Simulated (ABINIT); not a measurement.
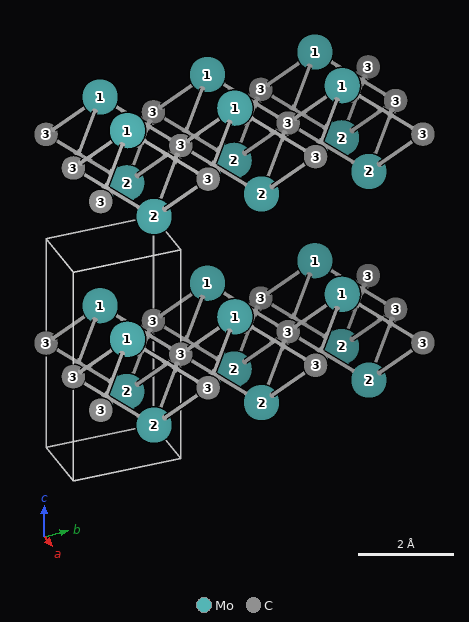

Figure 1. The input geometry (ball-and-stick view of the cell of the calculation, repeated 2 × 3 × 2, seen slightly off an axis; atoms are numbered from 1 in the order of the input). An atom can appear more than once, as a periodic image. Near neighbours in the periodic cell (some may lie outside the picture): Mo has 3 C at 2.09 Å; C has 6 Mo at 2.09 Å.

**Run report: Mo₂C, phonon calculation (part 1 of 2)**

System: Mo₂C (P-3m1, 3 atoms in the cell).
Method: Kohn-Sham DFT of a periodic cell, LDA, PseudoDojo NC SR LDA v0.4.1 standard, no spin polarisation (ABINIT 10.8.3).

The structure derives from a Materials Project entry.

The program's output
```
.Version 10.8.3 of ABINIT
 DATASET    1 : space group P-3 m 1 (#164); Bravais hP (primitive hexag.)
================================================================================
 Values of the parameters that define the memory need for DATASET  1.
     intxc =       0    ionmov =       0      iscf =       7    lmnmax =       6
     lnmax =       6     mgfft =      50  mpssoang =       3    mqgrid =    3001
     natom =       3  nloc_mem =       1    nspden =       1   nspinor =       1
    nsppol =       1      nsym =      12    n1xccc =    2501    ntypat =       2
    occopt =       3   xclevel =       1
       mpw =        3094          nfft =       64800          nkpt =          30
================================================================================
================================================================================

 DATASET    2 : space group P-3 m 1 (#164); Bravais hP (primitive hexag.)
================================================================================
 Values of the parameters that define the memory need for DATASET  2 (RF).
     intxc =       0      iscf =       7    lmnmax =       6     lnmax =       6
     mgfft =      50  mpssoang =       3    mqgrid =    3001     natom =       3
  nloc_mem =       1    nspden =       1   nspinor =       1    nsppol =       1
      nsym =      12    n1xccc =    2501    ntypat =       2    occopt =       3
   xclevel =       1
      nfft =       64800          nkpt =         128
================================================================================
================================================================================

--------------------------------------------------------------------------------
------------- Echo of variables that govern the present computation ------------
--------------------------------------------------------------------------------
 -outvars: echo values of preprocessed input variables --------
            acell      1.8897261259E+00  1.8897261259E+00  1.8897261259E+00 Bohr
              amu      9.59400000E+01  1.20110000E+01
          chkprim           0
      chksymtnons           0
             ecut      4.10000000E+01 Hartree
           ecutsm      5.00000000E-01 Hartree
           getwfk1          0
           getwfk2          1
              ixc           7
           jdtset        1    2
                       outvar_i_n : Printing only first  50 k-points.
           kptopt1          1
           kptopt2          2
         kptrlatt        8    0    0      0    8    0      0    0    4
          kptrlen      3.45546459E+01
            natom           3
            nband1         24
            nband2         24
           nbdbuf1          4
           nbdbuf2          2
           ndtset           2
            ngfft          36      36      50
             nkpt1         30
             nkpt2        128
            nline1          6
            nline2          4
             nqpt1          0
             nqpt2          1
            nstep          80
             nsym          12
           ntypat           2
                       prtocc : prtvol=0, do not print more k-points.
           occopt           3
        optdriver1          0
        optdriver2          1
           prtden           0
        prtebands           0
           prteig           0
            prtwf1          1
            prtwf2          0
           rfphon1          0
           rfphon2          1
            rprim      3.0293645700E+00  0.0000000000E+00  0.0000000000E+00
                      -1.5146822900E+00  2.6235066800E+00  0.0000000000E+00
                       0.0000000000E+00  0.0000000000E+00  4.5713827800E+00
           shiftk      0.00000000E+00  0.00000000E+00  5.00000000E-01
          spgroup         164
           tolsym      1.00000000E-06
           tolvrs1     1.00000000E-15
           tolvrs2     1.00000000E-09
           tolwfr1     1.00000000E-14
           tolwfr2     0.00000000E+00
           tsmear      1.83746611E-03 Hartree
            typat      1  1  2
                       outvars : Printing only first  50 k-points.
           xangst      1.5146822833E+00  8.7450222667E-01  3.4301296633E+00
                      -3.3333336059E-09  1.7490044533E+00  1.1412531167E+00
                       0.0000000000E+00  0.0000000000E+00  2.2856913900E+00
            xcart      2.8623346833E+00  1.6525697049E+00  6.4820056401E+00
                      -6.2990876015E-09  3.3051394098E+00  2.1566558308E+00
                       0.0000000000E+00  0.0000000000E+00  4.3193307354E+00
             xred      6.6666666667E-01  3.3333333333E-01  7.5034838000E-01
                       3.3333333333E-01  6.6666666667E-01  2.4965162000E-01
                       0.0000000000E+00  0.0000000000E+00  5.0000000000E-01
            znucl       42.00000    6.00000

================================================================================

 chkinp: Checking input parameters for consistency, jdtset=   1.

 chkinp: Checking input parameters for consistency, jdtset=   2.

================================================================================
== DATASET  1 ==================================================================

--- !DatasetInfo
iteration_state: {dtset: 1, }
dimensions: {natom: 3, nkpt: 30, mband: 24, nsppol: 1, nspinor: 1, nspden: 1, mpw: 3094, }
cutoff_energies: {ecut:  41.0, pawecutdg:  -1.0, }
electrons: {nelect:   3.20000000E+01, charge:   0.00000000E+00, occopt:   3.00000000E+00, tsmear:   1.83746611E-03, }
meta: {optdriver: 0, ionmov: 0, optcell: 0, iscf: 7, paral_kgb: 0, }
...

 Exchange-correlation functional for the present dataset will be:
  LDA: Perdew-Wang 92 LSD fit to Ceperley-Alder data - ixc=7
  J.P.Perdew and Y.Wang, PRB 45, 13244 (1992)

 Real(R)+Recip(G) space primitive vectors, cartesian coordinates (Bohr,Bohr^-1):
 R(1)=  5.7246694  0.0000000  0.0000000  G(1)=  0.1746826  0.1008530  0.0000000
 R(2)= -2.8623347  4.9577091  0.0000000  G(2)=  0.0000000  0.2017061  0.0000000
 R(3)=  0.0000000  0.0000000  8.6386615  G(3)=  0.0000000  0.0000000  0.1157587
 Unit cell volume ucvol=  2.4517597E+02 bohr^3
 Angles (23,13,12)=  9.00000000E+01  9.00000000E+01  1.20000000E+02 degrees

 getcut: wavevector=  0.0000  0.0000  0.0000  ngfft=  36  36  50
         ecut(hartree)=     41.000   => boxcut(ratio)=   2.00801

--- Pseudopotential description ------------------------------------------------
- pspini: atom type   1  psp file is ./Mo.upf
  42.00000  14.00000  180309                  znucl, zion, pspdat
12 -1012 2 -1 1602                            pspcod,pspxc,lmax,lloc,mmax
     nproj     2     2     2

- pspini: atom type   2  psp file is ./C.upf
   6.00000   4.00000  180309                  znucl, zion, pspdat
12 -1012 1 -1 1234                            pspcod,pspxc,lmax,lloc,mmax
     nproj     2     2     0

   1.15510529E+03                                ecore*ucvol(ha*bohr**3)
--------------------------------------------------------------------------------

================================================================================

--- !BeginCycle
iteration_state: {dtset: 1, }
solver: {iscf: 7, nstep: 80, nline: 6, wfoptalg: 0, }
tolerances: {tolwfr: 1.00E-14, tolvrs: 1.00E-15, }
...

     iter   Etot(hartree)      deltaE(h)  residm     vres2
 ETOT  1  -146.34418445116    -1.463E+02 6.619E-02 2.592E+03
 ETOT  2  -146.19597153587     1.482E-01 2.465E-04 4.231E+03
 ETOT  3  -146.78572386103    -5.898E-01 8.084E-03 5.059E+00
 ETOT  4  -146.78684363998    -1.120E-03 1.446E-05 5.202E-01
 ETOT  5  -146.78683850812     5.132E-06 9.109E-06 6.500E-01
 ETOT  6  -146.78696448616    -1.260E-04 1.544E-06 1.608E-02
 ETOT  7  -146.78696730382    -2.818E-06 3.277E-08 2.080E-04
 ETOT  8  -146.78696734238    -3.856E-08 7.400E-10 1.039E-06
 ETOT  9  -146.78696734263    -2.481E-10 6.168E-12 5.379E-08
 ETOT 10  -146.78696734264    -8.953E-12 1.804E-13 2.975E-10
 ETOT 11  -146.78696734264    -8.811E-13 6.787E-15 8.325E-12
 ETOT 12  -146.78696734263     1.364E-12 6.890E-15 4.380E-13
 ETOT 13  -146.78696734264    -8.811E-13 6.949E-15 7.779E-15
 ETOT 14  -146.78696734264     1.137E-13 6.957E-15 6.440E-17

 At SCF step   14  max residual=  6.96E-15 < tolwfr=  1.00E-14 AND vres2   =  6.44E-17 < tolvrs=  1.00E-15 =>converged.

 Cartesian components of stress tensor (hartree/bohr^3)
  sigma(1 1)=  1.44539074E-05  sigma(3 2)=  0.00000000E+00
  sigma(2 2)=  1.44538333E-05  sigma(3 1)=  0.00000000E+00
  sigma(3 3)= -2.42041668E-05  sigma(2 1)=  3.66505194E-11

--- !ResultsGS
iteration_state: {dtset: 1, }
comment   : Summary of ground state results
lattice_vectors:
- [  5.7246694,   0.0000000,   0.0000000, ]
- [ -2.8623347,   4.9577091,   0.0000000, ]
- [  0.0000000,   0.0000000,   8.6386615, ]
lattice_lengths: [   5.72467,    5.72467,    8.63866, ]
lattice_angles: [ 90.000,  90.000, 120.000, ] # degrees, (23, 13, 12)
lattice_volume:   2.4517597E+02
convergence: {deltae:  1.137E-13, res2:  6.440E-17, residm:  6.957E-15, diffor: null, }
etotal    :  -1.46786967E+02
entropy   :   0.00000000E+00
fermie    :   6.07788070E-01
cartesian_stress_tensor: # hartree/bohr^3
- [  1.44539074E-05,   3.66505194E-11,   0.00000000E+00, ]
- [  3.66505194E-11,   1.44538333E-05,   0.00000000E+00, ]
- [  0.00000000E+00,   0.00000000E+00,  -2.42041668E-05, ]
pressure_GPa:  -4.6128E-02
xred      :
- [  6.6667E-01,   3.3333E-01,   7.5035E-01, Mo]
- [  3.3333E-01,   6.6667E-01,   2.4965E-01, Mo]
- [  0.0000E+00,   0.0000E+00,   5.0000E-01,  C]
cartesian_forces: # hartree/bohr
- [  1.70583243E-26,  -5.79331033E-28,   1.24865165E-03, ]
- [  2.00686168E-27,   2.54905669E-26,  -1.24865165E-03, ]
- [ -1.90651860E-26,  -2.49112359E-26,  -0.00000000E+00, ]
force_length_stats: {min:   3.13695870E-26, max:   1.24865165E-03, mean:   8.32434430E-04, }
...

 Integrated electronic density in atomic spheres:
 ------------------------------------------------
 Atom  Sphere_radius  Integrated_density
    1        2.00000         10.54439077
    2        2.00000         10.54439077
    3        2.00000          4.27756459
================================================================================

 ----iterations are completed or convergence reached----

 Mean square residual over all n,k,spin=   12.404E-16; max=  69.573E-16
 reduced coordinates (array xred) for    3 atoms
       0.666666666667      0.333333333333      0.750348380000
       0.333333333333      0.666666666667      0.249651620000
       0.000000000000      0.000000000000      0.500000000000
 rms dE/dt=  5.0849E-03; max dE/dt=  1.0787E-02; dE/dt below (all hartree)
    1      -0.000000000000     -0.000000000000     -0.010786678861
    2      -0.000000000000     -0.000000000000      0.010786678861
    3       0.000000000000      0.000000000000      0.000000000000

 cartesian coordinates (angstrom) at end:
    1      1.51468228333333     0.87450222666667     3.43012966333290
    2     -0.00000000333333     1.74900445333333     1.14125311666710
    3      0.00000000000000     0.00000000000000     2.28569139000000

 cartesian forces (hartree/bohr) at end:
    1      0.00000000000000    -0.00000000000000     0.00124865164558
    2      0.00000000000000     0.00000000000000    -0.00124865164558
    3     -0.00000000000000    -0.00000000000000    -0.00000000000000
 frms,max,avg= 5.8862003E-04 1.2486516E-03   0.000E+00  0.000E+00  0.000E+00 h/b

 cartesian forces (eV/Angstrom) at end:
    1      0.00000000000000    -0.00000000000000     0.06420824921699
    2      0.00000000000000     0.00000000000000    -0.06420824921699
    3     -0.00000000000000    -0.00000000000000    -0.00000000000000
 frms,max,avg= 3.0268059E-02 6.4208249E-02   0.000E+00  0.000E+00  0.000E+00 e/A
 length scales=  1.889726125908  1.889726125908  1.889726125908 bohr
              =  1.000000000000  1.000000000000  1.000000000000 angstroms
 Fermi (or HOMO) energy (hartree) =   0.60779   Average Vxc (hartree)=  -0.50984
 Eigenvalues (hartree) for nkpt=  30  k points:
 kpt#   1, nband= 24, wtk=  0.00781, kpt=  0.0000  0.0000  0.1250 (reduced coord)
  -1.64928   -1.64266   -0.71806   -0.68962   -0.68962   -0.68386   -0.68386   -0.67903
   0.13032    0.33304    0.41439    0.41439    0.51945    0.55301    0.55301    0.55436
   0.57420    0.57420    0.63725    0.63725    0.69502    0.85937    0.85937    0.88269
      occupation numbers for kpt#   1
   2.00000    2.00000    2.00000    2.00000    2.00000    2.00000    2.00000    2.00000
   2.00000    2.00000    2.00000    2.00000    2.00000    2.00000    2.00000    2.00000
   2.00000    2.00000    0.00000    0.00000    0.00000    0.00000    0.00000    0.00000
 prteigrs : prtvol=0 or 1, do not print more k-points.

--- !EnergyTerms
iteration_state     : {dtset: 1, }
comment             : Components of total free energy in Hartree
kinetic             :  4.86563777548281E+01
hartree             :  1.94213039005162E+01
xc                  : -2.27154472519429E+01
Ewald energy        : -1.25053826583497E+02
psp_core            :  4.71133152468343E+00
local_psp           : -8.88070146222113E+01
non_local_psp       :  1.70007111474318E+01
internal            : -1.46786564130191E+02
'-kT*entropy'       : -4.03212444264525E-04
total_energy        : -1.46786967342635E+02
total_energy_eV     : -3.99427686423665E+03
band_energy         : -8.08246117878810E+00
...

 Cartesian components of stress tensor (hartree/bohr^3)
  sigma(1 1)=  1.44539074E-05  sigma(3 2)=  0.00000000E+00
  sigma(2 2)=  1.44538333E-05  sigma(3 1)=  0.00000000E+00
  sigma(3 3)= -2.42041668E-05  sigma(2 1)=  3.66505194E-11

-Cartesian components of stress tensor (GPa)         [Pressure= -4.6128E-02 GPa]
- sigma(1 1)=  4.25248637E-01  sigma(3 2)=  0.00000000E+00
- sigma(2 2)=  4.25246457E-01  sigma(3 1)=  0.00000000E+00
- sigma(3 3)= -7.12111174E-01  sigma(2 1)=  1.07829551E-06
```

Timing: the LDA phonon run behind this needed 2.4 min on 4 MPI ranks of Arm Neoverse V2. The host was shared with other jobs, which can slow a run.
